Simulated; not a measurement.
# Ir on the Sn site in SnO₂: how the atoms around it move

Ir on the Sn site in SnO₂, a crystal with space group Pnnm: charge state +1, in a supercell of 48 atoms. The atoms were relaxed with PBEsol.

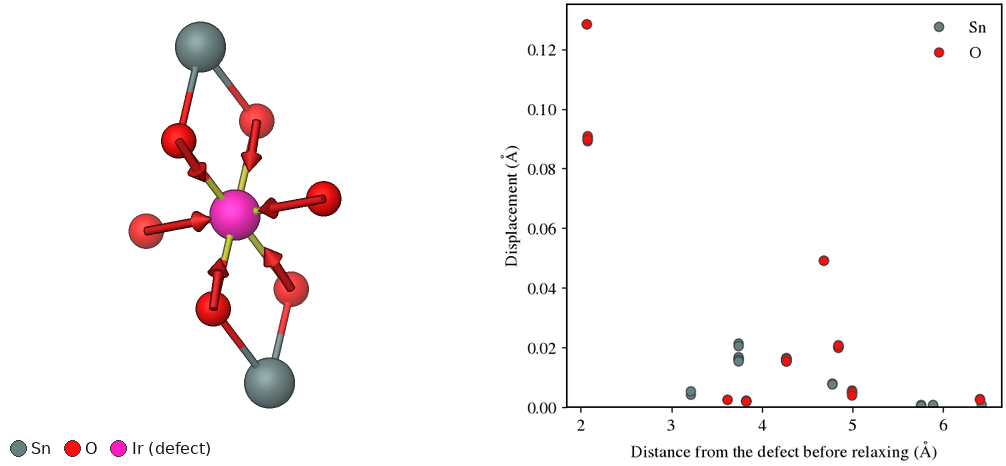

Left: the surroundings of the defect before relaxing, with arrows 12 times as long as the displacements. Right: how far each other atom moves.

The nearest neighbours of the Ir atom are six O. Their distance from it shrinks from 2.07 to 1.97 Å on average. The largest displacement of another atom is 0.13 Å; beyond 3.4 Å, half the shortest distance between a defect and its periodic image, no atom moves by more than 0.05 Å.

Cost of the run (relaxation of atoms, PBEsol, Sn15IrO32, 48 atoms, charge +1, k-mesh 1×1×1, cutoff 420 eV): 51 s of wall time on 4 threads of Arm Neoverse V2, shared host.
